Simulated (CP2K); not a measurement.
System: PbSe, space group Pm-3m (No. 221).

The given structure:
```yaml
crystal:
  lattice:
    - [3.78432, 0.00000, 0.00000]
    - [0.00000, 3.78432, 0.00000]
    - [0.00000, 0.00000, 3.78432]
  atoms:
    - { symbol: Pb, position: [0.00000, 0.00000, 0.00000] }
    - { symbol: Se, position: [0.50000, 0.50000, 0.50000] }
```

Computed with CP2K 2026.2: DFT in Gaussian orbitals with a plane-wave density, no spin polarisation; energies at scaled volumes of the given cell, shape and fractions fixed, counted from the fit's minimum, third-order Birch-Murnaghan fit. Level: r2SCAN.

- k mesh: 7×7×7
- occupations: Fermi–Dirac
- smearing width: 0.0259 eV
- potentials: GTH SCAN with UZH TZVP basis
- density cutoff: 9184 eV
- program settings: ngrids 5, basis sets Pb TZVP-MOLOPT-SCAN-GTH-q4, basis sets Se TZVP-MOLOPT-SCAN-GTH-q6, cutoff ry 675 Ry, rel cutoff ry 60 Ry

What does the calculation give for the energy and pressure against volume? The volume takes the values 25.47, 26.01, 26.56, 27.10, 27.64, 28.18, 28.72 Å³/atom.

A third-order Birch–Murnaghan fit gives V0 = 26.31 Å³/atom, B0 = 52.9 GPa and B′ = 5.2. The energy is 4.70 meV/atom at volume 25.47 Å³/atom and 30.52 meV/atom at 28.72 Å³/atom; the lowest computed point is at volume 26.56 Å³/atom (0.37 meV/atom). The pressure falls from 1.85 GPa at volume 25.47 Å³/atom to −3.72 GPa at 28.72 Å³/atom, and changes sign near 26.32 Å³/atom.

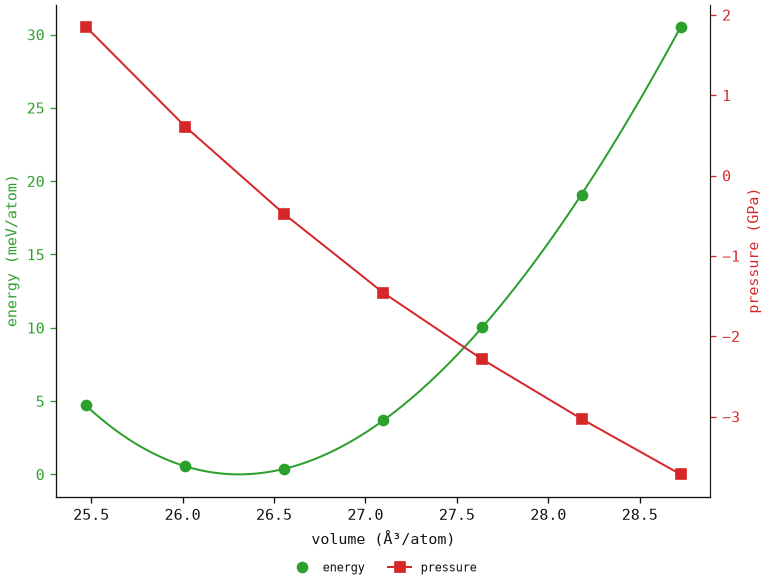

Limits of the calculation: spin-orbit coupling left out, heavy elements.

Time and hardware: the r2SCAN equation of state behind this (2 atoms in its input) took 2.1 min on one thread of Intel Xeon 6975P-C (Granite Rapids). The host was shared with other jobs, which can slow a run.
